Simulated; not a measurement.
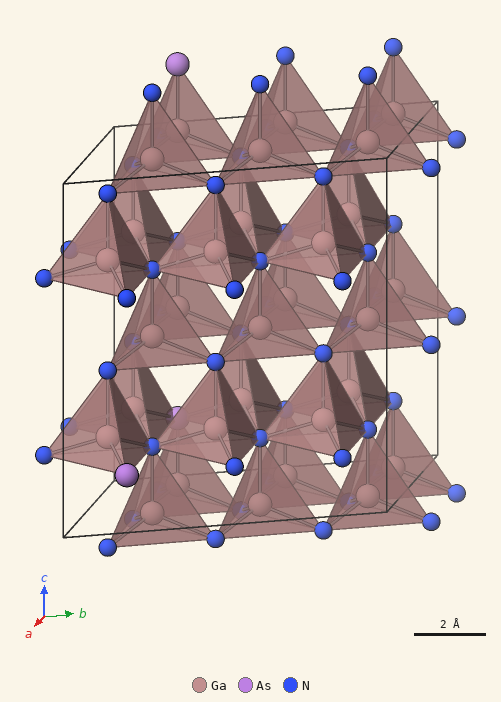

The input geometry (polyhedral view of the cell of the calculation, seen slightly off an axis; polyhedra are completed across the faces of the cell). An atom can appear more than once, as a periodic image.

## Field-gradient calculation of Ga$_{24}$AsN$_{23}$ (part 1 of 2)

System: Ga$_{24}$AsN$_{23}$ (defect cell, 48 atoms in the cell).
Method: DFT, PBE, plane waves, PAW, no spin polarisation.

The structure derives from an entry of the Crystallography Open Database.

**Input**
```yaml
crystal:
  lattice:
    - [6.36, 0.0, 0.0]
    - [-4.77, 8.261882352, 0.0]
    - [0.0, 0.0, 10.332]
  atoms:
    - { symbol: Ga, position: [0.1666666666, 0.2222222222, 0.0] }
    - { symbol: Ga, position: [0.1666666666, 0.2222222222, 0.5] }
    - { symbol: Ga, position: [0.1666666666, 0.5555555556, 0.0] }
    - { symbol: Ga, position: [0.1666666666, 0.5555555556, 0.5] }
    - { symbol: Ga, position: [0.1666666666, 0.8888888889, 0.0] }
    - { symbol: Ga, position: [0.1666666666, 0.8888888889, 0.5] }
    - { symbol: Ga, position: [0.6666666666, 0.2222222222, 0.0] }
    - { symbol: Ga, position: [0.6666666666, 0.2222222222, 0.5] }
    - { symbol: Ga, position: [0.6666666666, 0.5555555556, 0.0] }
    - { symbol: Ga, position: [0.6666666666, 0.5555555556, 0.5] }
    - { symbol: Ga, position: [0.6666666666, 0.8888888889, 0.0] }
    - { symbol: Ga, position: [0.6666666666, 0.8888888889, 0.5] }
    - { symbol: Ga, position: [0.3333333334, 0.1111111111, 0.25] }
    - { symbol: Ga, position: [0.3333333334, 0.1111111111, 0.75] }
    - { symbol: Ga, position: [0.3333333334, 0.4444444444, 0.25] }
    - { symbol: Ga, position: [0.3333333334, 0.4444444444, 0.75] }
    - { symbol: Ga, position: [0.3333333334, 0.7777777778, 0.25] }
    - { symbol: Ga, position: [0.3333333334, 0.7777777778, 0.75] }
    - { symbol: Ga, position: [0.8333333334, 0.1111111111, 0.25] }
    - { symbol: Ga, position: [0.8333333334, 0.1111111111, 0.75] }
    - { symbol: Ga, position: [0.8333333334, 0.4444444444, 0.25] }
    - { symbol: Ga, position: [0.8333333334, 0.4444444444, 0.75] }
    - { symbol: Ga, position: [0.8333333334, 0.7777777778, 0.25] }
    - { symbol: Ga, position: [0.8333333334, 0.7777777778, 0.75] }
    - { symbol: As, position: [0.1666666666, 0.2222222222, 0.1875] }
    - { symbol: "N", position: [0.1666666666, 0.2222222222, 0.6875] }
    - { symbol: "N", position: [0.1666666666, 0.5555555556, 0.1875] }
    - { symbol: "N", position: [0.1666666666, 0.5555555556, 0.6875] }
    - { symbol: "N", position: [0.1666666666, 0.8888888889, 0.1875] }
    - { symbol: "N", position: [0.1666666666, 0.8888888889, 0.6875] }
    - { symbol: "N", position: [0.6666666666, 0.2222222222, 0.1875] }
    - { symbol: "N", position: [0.6666666666, 0.2222222222, 0.6875] }
    - { symbol: "N", position: [0.6666666666, 0.5555555556, 0.1875] }
    - { symbol: "N", position: [0.6666666666, 0.5555555556, 0.6875] }
    - { symbol: "N", position: [0.6666666666, 0.8888888889, 0.1875] }
    - { symbol: "N", position: [0.6666666666, 0.8888888889, 0.6875] }
    - { symbol: "N", position: [0.3333333334, 0.1111111111, 0.4375] }
    - { symbol: "N", position: [0.3333333334, 0.1111111111, 0.9375] }
    - { symbol: "N", position: [0.3333333334, 0.4444444444, 0.4375] }
    - { symbol: "N", position: [0.3333333334, 0.4444444444, 0.9375] }
    - { symbol: "N", position: [0.3333333334, 0.7777777778, 0.4375] }
    - { symbol: "N", position: [0.3333333334, 0.7777777778, 0.9375] }
    - { symbol: "N", position: [0.8333333334, 0.1111111111, 0.4375] }
    - { symbol: "N", position: [0.8333333334, 0.1111111111, 0.9375] }
    - { symbol: "N", position: [0.8333333334, 0.4444444444, 0.4375] }
    - { symbol: "N", position: [0.8333333334, 0.4444444444, 0.9375] }
    - { symbol: "N", position: [0.8333333334, 0.7777777778, 0.4375] }
    - { symbol: "N", position: [0.8333333334, 0.7777777778, 0.9375] }
kpoints:
  mp_grid: { grid: [4, 3, 2] }
scf:
  occupations: { method: fermi_dirac, width: 0.01 }
  initial_density: { chi_scale: 0.1 }
hamiltonian:
  xc: pbe
  pseudopotentials: { kind: paw }
output:
  forces: true
  stress: true
  populations: true
  efg:
    quadrupole_moments_barn: { Ga: 0.107, As: 0.311, "N": 0.02044 }
    contact_densities: true
```

Hardware: 4 threads of Arm Neoverse V1, 24 GiB of memory available, shared host.

Launch command:
```bash
dft run input.yaml --threads 4 --pin off --max-ram 8192MiB --backend cpu --events-out ev --progress --plain --runs-dir out
```

**The program's output**
```
Engine: dft, aarch64-unknown-linux-gnu
Pseudopotentials: kind: paw
Pseudopotential: Ga, paw, valence charge 13, recommended cutoff 420 eV (normal), Ga.paw
Pseudopotential: As, paw, valence charge 15, recommended cutoff 420 eV (normal), As.paw
Pseudopotential: N, paw, valence charge 5, recommended cutoff 420 eV (normal), N.paw
Functional definition: PBE
  parameter kappa = 0.804
  parameter beta = 0.06672455060314922
  exchange = pbe_x(kappa = kappa, mu = beta*pi^2/3)
  correlation = pbe_c(beta = beta)
Crystal: 48 atoms, lattice volume = 542.901 Å³
Basis set: ecut = 420 eV, 10583 PW (Γ), exchange–correlation on 90×128×144 points (8 copies of the dense FFT grid, shifted against one another)
Bands: 269, of which v1, the nominal top of the filled ones, is band 221 counted from 1 (220 counted from 0)
Symmetry: 1 space group operations
Space group: P1 (ITA 1), of the structure as read, at distance tolerance 8.2e-5 Å
k-points: 14 of 24 (time reversal used)
Non-local potential: Ga, projectors of the file, l = 0: 2, l = 1: 2, l = 2: 3, l = 3: 1
Non-local potential: As, projectors of the file, l = 0: 2, l = 1: 2, l = 2: 3, l = 3: 1
Non-local potential: N, projectors of the file, l = 0: 2, l = 1: 2, l = 2: 1
PAW form: soft (Blöchl's): semilocal exchange-correlation on the pseudo side does not see the compensation charge
PAW one-centre angular grid: Ga, 590 points (default); XC on 64 Gauss nodes
PAW one-centre angular grid: As, 590 points (default); XC on 64 Gauss nodes
PAW one-centre angular grid: N, 110 points (default); XC on 64 Gauss nodes
Initial density: superposition of atomic densities (chi_scale 0.1, normalization cell, long waves kept (reshape's long-wave potential 0.38 eV rms))
Initial wavefunctions: pseudopotential atomic-orbital guess
Functional: x = pbe(κ = 0.804, μ = 0.2195149727645171), c = pbe(β = 0.06672455060314922)
SCF iter   1: F=—  HF=-104509.129714 eV  |F-HF|=—  |Δ(HF+E_count)|=         —  Δρ=1.03e-1  dr2=5.87e1  ethr=3.10e-3  ⟨swp⟩=5.2  Hψ=13196  notcnv=0  defer=154
preconditioner: auto → Resta (q_TF=auto, 2.636 Å⁻¹)  ε∞=4.8  [insulator: Δε(μ)=2.771 eV  Ē_g=16.909 eV  σ=0.010 eV  W_gap=1.00  n_scr=170 (ndim 8)  ℏωp=33.1 eV  f_vac=0.000  D(μ)=0.00/eV (n_scr^D=0)  ε∞_Penn≈4.8]
SCF iter   2: F=—  HF=-104494.028789 eV  |F-HF|=—  |Δ(HF+E_count)|=    1.51e1  Δρ=4.14e-2  dr2=7.07e0  ethr=3.10e-3  ⟨swp⟩=2.4  Hψ=7455  notcnv=0  defer=575
SCF iter   3: F=—  HF=-104492.746759 eV  |F-HF|=—  |Δ(HF+E_count)|=    1.28e0  Δρ=1.74e-2  dr2=1.45e0  ethr=1.60e-3  ⟨swp⟩=3.4  Hψ=4178  notcnv=0  defer=576
SCF iter   4: F=—  HF=-104492.607774 eV  |F-HF|=—  |Δ(HF+E_count)|=   1.39e-1  Δρ=3.13e-3  dr2=5.97e-2  ethr=3.29e-4  ⟨swp⟩=2.7  Hψ=7311  notcnv=0  defer=578
SCF iter   5: F=—  HF=-104492.610591 eV  |F-HF|=—  |Δ(HF+E_count)|=   2.82e-3  Δρ=2.50e-3  dr2=1.99e-2  ethr=1.35e-5  ⟨swp⟩=2.7  Hψ=6429  notcnv=0  defer=579
SCF iter   6: F=—  HF=-104492.615586 eV  |F-HF|=—  |Δ(HF+E_count)|=   5.00e-3  Δρ=9.67e-4  dr2=3.63e-3  ethr=4.49e-6  ⟨swp⟩=2.0  Hψ=5968  notcnv=0  defer=579
SCF iter   7: F=—  HF=-104492.617652 eV  |F-HF|=—  |Δ(HF+E_count)|=   2.07e-3  Δρ=2.77e-4  dr2=3.51e-4  ethr=8.21e-7  ⟨swp⟩=2.0  Hψ=6301  notcnv=0  defer=579
SCF iter   8: F=—  HF=-104492.617787 eV  |F-HF|=—  |Δ(HF+E_count)|=   1.35e-4  Δρ=6.35e-5  dr2=2.19e-5  ethr=7.93e-8  ⟨swp⟩=2.0  Hψ=6211  notcnv=0  defer=579
SCF iter   9: F=—  HF=-104492.617757 eV  |F-HF|=—  |Δ(HF+E_count)|=   2.97e-5  Δρ=2.36e-5  dr2=2.74e-6  ethr=4.95e-9  ⟨swp⟩=2.0  Hψ=6608  notcnv=0  defer=579
SCF iter  10: F=—  HF=-104492.617757 eV  |F-HF|=—  |Δ(HF+E_count)|=   7.94e-8  Δρ=8.34e-6  dr2=3.14e-7  ethr=6.20e-10  ⟨swp⟩=2.0  Hψ=6281  notcnv=0  defer=579
SCF iter  11: F=-104492.617757 eV  HF=-104492.617757 eV  |F-HF|=2.45e-8  |Δ(HF+E_count)|=   2.00e-7  Δρ=2.97e-6  dr2=4.20e-8  ethr=2.26e-11  ⟨swp⟩=12.6  Hψ=20838  notcnv=0
SCF 1 converged in 11 iterations: F = -104492.617757 eV  dr2 = 4.20e-8
  greatest PAW one-centre occupation: 1.000 electrons in one spin orbital (limit 2), on the As atom at site 24 (counted from 0), in its partial waves of l = 2
```

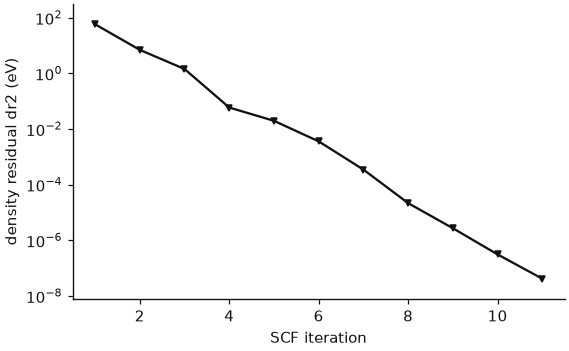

Convergence of the self-consistent field: density residual dr2 against the SCF iteration. The residual falls at every step.

```
SCF converged after 11 iterations
Free energy (F): -104492.617757 eV
Harris-Foulkes:  -104492.617757 eV  (|F-HF|=2.45e-8)
Internal energy: -104492.617757 eV  (E = F + TS)
E sigma→0 (E₀):  -104492.617757 eV
Fermi energy:    11.391316 eV
--- Per-component energies (eV) ---
  E_band       = -166.719576
  E_kinetic    = 5946.665892
  E_local      = -48454.888163  (includes V_loc(G=0)·N_el)
  E_nonlocal   = 10661.812958
  E_hartree    = 22571.483638
  E_xc         = -3131.403389
  E_vxc        = -3249.431893  (∫ρ·V_xc dr)
  E_paw        = -52579.391300  (= ΣΔE_a)
  E_vpaw       = -10213.852154  (= ΣTr[D̂ρ^β])
  E_aug_tail   = 0.000542  (compensation charges beyond the density's cutoff)
  E_ewald      = -39506.897935
  E_smearing   = -0.000000  (= −TS)
  E_closure    = 0.000000  (closes the sum)
  Σ components = -104492.617757   (vs F -104492.617757, Δ=0.00e0)
--- Forces (eV/Å), atoms counted from 1 ---
  atom   1  Ga     0.00054161     0.00032957   -10.27278362
  atom   2  Ga     0.00111602    -0.00139590     0.09759597
  atom   3  Ga    -0.00713989     0.04364874    -0.15588629
  atom   4  Ga     0.01585920     0.01500861    -0.10916564
  atom   5  Ga     0.02996834    -0.03061884    -0.15187183
  atom   6  Ga     0.02001225     0.00720130    -0.11073436
  atom   7  Ga    -0.00043346    -0.02235680    -0.19975478
  atom   8  Ga    -0.00103941    -0.03731105    -0.08515094
  atom   9  Ga     0.00706862     0.03977098    -0.17152274
  atom  10  Ga    -0.01580717     0.01190144    -0.10612286
  atom  11  Ga    -0.02997837    -0.03069144    -0.16569098
  atom  12  Ga    -0.02000376     0.00439178    -0.10817837
  atom  13  Ga     8.00079233    -4.61632795     3.14530284
  atom  14  Ga     0.04471115    -0.01916300    -0.13069273
  atom  15  Ga    -0.01401604     9.24882236     3.16815780
  atom  16  Ga     0.00055613     0.04299121    -0.13007890
  atom  17  Ga    -0.02967651    -0.03115367    -0.18236587
  atom  18  Ga     0.00245496     0.00383882    -0.15309321
  atom  19  Ga    -8.00198655    -4.60297406     3.15226055
  atom  20  Ga    -0.04473923    -0.02047338    -0.13172192
  atom  21  Ga     0.01477625     0.05224064    -0.10025091
  atom  22  Ga    -0.00057956    -0.00598117    -0.16562087
  atom  23  Ga     0.02947430    -0.04461417    -0.13091522
  atom  24  Ga    -0.00245623    -0.00093066    -0.15890963
  atom  25  As     0.00219661    -0.00330875     0.40189619
  atom  26  N     -0.00046969    -0.00003302     0.11889930
  atom  27  N     -0.10454985     0.25614564     0.17208907
  atom  28  N     -0.01731179     0.00005423     0.13683691
  atom  29  N      0.21443796    -0.19313871     0.17175122
  atom  30  N     -0.01053656    -0.01619388     0.13658569
  atom  31  N     -0.00081952    -0.13676159     0.21380270
  atom  32  N      0.00048073     0.03019353     0.12972274
  atom  33  N      0.10352608     0.30804584     0.17261087
  atom  34  N      0.01735545    -0.00025951     0.13707945
  atom  35  N     -0.21335200    -0.23802123     0.17129461
  atom  36  N      0.01058626    -0.01465497     0.13660308
  atom  37  N      0.19674765    -0.10794125     0.36761093
  atom  38  N      0.10747521    -0.05616027    -0.22325620
  atom  39  N      0.00140259     0.22461352     0.36696443
  atom  40  N      0.00172008     0.11839699    -0.22468336
  atom  41  N      0.00214328     0.00109102     0.12655642
  atom  42  N      0.00304203     0.00313837     0.14874980
  atom  43  N     -0.19698838    -0.10862193     0.36426306
  atom  44  N     -0.10758938    -0.05695642    -0.21993865
  atom  45  N     -0.00181758    -0.00444692     0.11053056
  atom  46  N     -0.00176496    -0.00420025     0.16557994
  atom  47  N     -0.00226602    -0.00256176     0.11882660
  atom  48  N     -0.00312346    -0.00456949     0.15677773
  max |Σ_I F_I| component: 4.15e-5 eV/Å
--- Stress (GPa, compression-positive) ---
       15.556292      -0.001602      -0.000390
       -0.001602      15.528937       0.001533
       -0.000390       0.001533      18.215586
  P = ⅓ Tr σ = 16.4336 GPa (164.336 kbar)
--- PAW observables at the nuclei: V_zz in 10²¹ V/m², potentials from the cell's mean, atoms counted from 1 ---
  atom   1  Ga V_zz =    -8.966993   η = 0.0013   by run symmetry: allowed   C_q = -23.1998 MHz
            electrostatic potential = -4134.810940 V   contact ρ = 187410.263271 e/Å³
  atom   2  Ga V_zz =    -0.287575   η = 0.0306   by run symmetry: allowed   C_q = -0.7440 MHz
            electrostatic potential = -4135.182937 V   contact ρ = 187399.740600 e/Å³
  atom   3  Ga V_zz =    -0.250717   η = 0.1845   by run symmetry: allowed   C_q = -0.6487 MHz
            electrostatic potential = -4135.191902 V   contact ρ = 187399.398549 e/Å³
  atom   4  Ga V_zz =    -0.238554   η = 0.4310   by run symmetry: allowed   C_q = -0.6172 MHz
            electrostatic potential = -4135.215760 V   contact ρ = 187399.334602 e/Å³
  atom   5  Ga V_zz =    -0.261053   η = 0.1717   by run symmetry: allowed   C_q = -0.6754 MHz
            electrostatic potential = -4135.195151 V   contact ρ = 187399.400712 e/Å³
  atom   6  Ga V_zz =    -0.237463   η = 0.4416   by run symmetry: allowed   C_q = -0.6144 MHz
            electrostatic potential = -4135.218216 V   contact ρ = 187399.336261 e/Å³
  atom   7  Ga V_zz =    -0.206142   η = 0.2912   by run symmetry: allowed   C_q = -0.5333 MHz
            electrostatic potential = -4135.177967 V   contact ρ = 187399.453804 e/Å³
  atom   8  Ga V_zz =    -0.216440   η = 0.0401   by run symmetry: allowed   C_q = -0.5600 MHz
            electrostatic potential = -4135.220540 V   contact ρ = 187399.325095 e/Å³
  atom   9  Ga V_zz =    -0.219805   η = 0.1778   by run symmetry: allowed   C_q = -0.5687 MHz
            electrostatic potential = -4135.187251 V   contact ρ = 187399.400795 e/Å³
  atom  10  Ga V_zz =    -0.241230   η = 0.4686   by run symmetry: allowed   C_q = -0.6241 MHz
            electrostatic potential = -4135.214749 V   contact ρ = 187399.334269 e/Å³
  atom  11  Ga V_zz =    -0.235933   η = 0.1981   by run symmetry: allowed   C_q = -0.6104 MHz
            electrostatic potential = -4135.192142 V   contact ρ = 187399.404438 e/Å³
  atom  12  Ga V_zz =    -0.243072   η = 0.4270   by run symmetry: allowed   C_q = -0.6289 MHz
            electrostatic potential = -4135.218589 V   contact ρ = 187399.336303 e/Å³
  atom  13  Ga V_zz =    -8.403937   η = 0.0247   by run symmetry: allowed   C_q = -21.7431 MHz
            electrostatic potential = -4134.854254 V   contact ρ = 187410.107132 e/Å³
  atom  14  Ga V_zz =    -0.391341   η = 0.1230   by run symmetry: allowed   C_q = -1.0125 MHz
            electrostatic potential = -4135.232471 V   contact ρ = 187399.418300 e/Å³
  atom  15  Ga V_zz =    -8.453821   η = 0.0347   by run symmetry: allowed   C_q = -21.8721 MHz
            electrostatic potential = -4134.838391 V   contact ρ = 187410.072141 e/Å³
  atom  16  Ga V_zz =    -0.395176   η = 0.1013   by run symmetry: allowed   C_q = -1.0224 MHz
            electrostatic potential = -4135.230400 V   contact ρ = 187399.418094 e/Å³
  atom  17  Ga V_zz =    +0.257719   η = 0.7626   by run symmetry: allowed   C_q = +0.6668 MHz
            electrostatic potential = -4135.246512 V   contact ρ = 187399.580998 e/Å³
  atom  18  Ga V_zz =    -0.195857   η = 0.0550   by run symmetry: allowed   C_q = -0.5067 MHz
            electrostatic potential = -4135.219482 V   contact ρ = 187399.348655 e/Å³
  atom  19  Ga V_zz =    -8.412268   η = 0.0314   by run symmetry: allowed   C_q = -21.7646 MHz
            electrostatic potential = -4134.848547 V   contact ρ = 187410.099972 e/Å³
  atom  20  Ga V_zz =    -0.387100   η = 0.1302   by run symmetry: allowed   C_q = -1.0015 MHz
            electrostatic potential = -4135.232429 V   contact ρ = 187399.417923 e/Å³
  atom  21  Ga V_zz =    -0.295020   η = 0.4944   by run symmetry: allowed   C_q = -0.7633 MHz
            electrostatic potential = -4135.182709 V   contact ρ = 187399.513584 e/Å³
  atom  22  Ga V_zz =    -0.159659   η = 0.0843   by run symmetry: allowed   C_q = -0.4131 MHz
            electrostatic potential = -4135.219109 V   contact ρ = 187399.364334 e/Å³
  atom  23  Ga V_zz =    -0.275343   η = 0.6580   by run symmetry: allowed   C_q = -0.7124 MHz
            electrostatic potential = -4135.208362 V   contact ρ = 187399.523173 e/Å³
  atom  24  Ga V_zz =    -0.179281   η = 0.0600   by run symmetry: allowed   C_q = -0.4638 MHz
            electrostatic potential = -4135.219226 V   contact ρ = 187399.358959 e/Å³
  atom  25  As V_zz =    -0.386530   η = 0.8968   by run symmetry: allowed   C_q = -2.9067 MHz
            electrostatic potential = -4518.415217 V   contact ρ = 235483.111108 e/Å³
  atom  26  N  V_zz =    +0.113539   η = 0.0614   by run symmetry: allowed   C_q = +0.0561 MHz
            electrostatic potential = -518.650706 V   contact ρ = 1413.856237 e/Å³
  atom  27  N  V_zz =    -0.423137   η = 0.2138   by run symmetry: allowed   C_q = -0.2091 MHz
            electrostatic potential = -518.685325 V   contact ρ = 1413.884786 e/Å³
  atom  28  N  V_zz =    +0.071630   η = 0.3966   by run symmetry: allowed   C_q = +0.0354 MHz
            electrostatic potential = -518.668805 V   contact ρ = 1413.860846 e/Å³
  atom  29  N  V_zz =    -0.387297   η = 0.4134   by run symmetry: allowed   C_q = -0.1914 MHz
            electrostatic potential = -518.692386 V   contact ρ = 1413.883486 e/Å³
  atom  30  N  V_zz =    +0.064438   η = 0.4109   by run symmetry: allowed   C_q = +0.0318 MHz
            electrostatic potential = -518.669781 V   contact ρ = 1413.860378 e/Å³
  atom  31  N  V_zz =    -0.718312   η = 0.2061   by run symmetry: allowed   C_q = -0.3550 MHz
            electrostatic potential = -518.695875 V   contact ρ = 1413.889852 e/Å³
  atom  32  N  V_zz =    +0.058734   η = 0.1120   by run symmetry: allowed   C_q = +0.0290 MHz
            electrostatic potential = -518.677098 V   contact ρ = 1413.862334 e/Å³
  atom  33  N  V_zz =    -0.355350   η = 0.2456   by run symmetry: allowed   C_q = -0.1756 MHz
            electrostatic potential = -518.661570 V   contact ρ = 1413.879777 e/Å³
  atom  34  N  V_zz =    +0.074562   η = 0.3256   by run symmetry: allowed   C_q = +0.0369 MHz
            electrostatic potential = -518.669158 V   contact ρ = 1413.860442 e/Å³
  atom  35  N  V_zz =    -0.361015   η = 0.2924   by run symmetry: allowed   C_q = -0.1784 MHz
            electrostatic potential = -518.671499 V   contact ρ = 1413.878215 e/Å³
  atom  36  N  V_zz =    +0.060183   η = 0.4880   by run symmetry: allowed   C_q = +0.0297 MHz
            electrostatic potential = -518.670736 V   contact ρ = 1413.859183 e/Å³
  atom  37  N  V_zz =    -0.302769   η = 0.6208   by run symmetry: allowed   C_q = -0.1496 MHz
            electrostatic potential = -518.679610 V   contact ρ = 1413.883749 e/Å³
  atom  38  N  V_zz =    -0.354799   η = 0.1783   by run symmetry: allowed   C_q = -0.1754 MHz
            electrostatic potential = -518.678218 V   contact ρ = 1413.873547 e/Å³
  atom  39  N  V_zz =    -0.293788   η = 0.6271   by run symmetry: allowed   C_q = -0.1452 MHz
            electrostatic potential = -518.676693 V   contact ρ = 1413.884529 e/Å³
  atom  40  N  V_zz =    -0.346552   η = 0.1746   by run symmetry: allowed   C_q = -0.1713 MHz
            electrostatic potential = -518.678133 V   contact ρ = 1413.873650 e/Å³
  atom  41  N  V_zz =    +0.073853   η = 0.1344   by run symmetry: allowed   C_q = +0.0365 MHz
            electrostatic potential = -518.657800 V   contact ρ = 1413.861407 e/Å³
  atom  42  N  V_zz =    +0.038504   η = 0.5090   by run symmetry: allowed   C_q = +0.0190 MHz
            electrostatic potential = -518.645058 V   contact ρ = 1413.860190 e/Å³
  atom  43  N  V_zz =    -0.303734   η = 0.6274   by run symmetry: allowed   C_q = -0.1501 MHz
            electrostatic potential = -518.678490 V   contact ρ = 1413.883671 e/Å³
  atom  44  N  V_zz =    -0.356928   η = 0.1742   by run symmetry: allowed   C_q = -0.1764 MHz
            electrostatic potential = -518.677131 V   contact ρ = 1413.873352 e/Å³
  atom  45  N  V_zz =    +0.069807   η = 0.0664   by run symmetry: allowed   C_q = +0.0345 MHz
```

Time and hardware: the run behind this (48 atoms in its input) took 2.5 min of wall time on 4 threads of Arm Neoverse V1. The machine was shared, so the time is rough. The program was a development build.
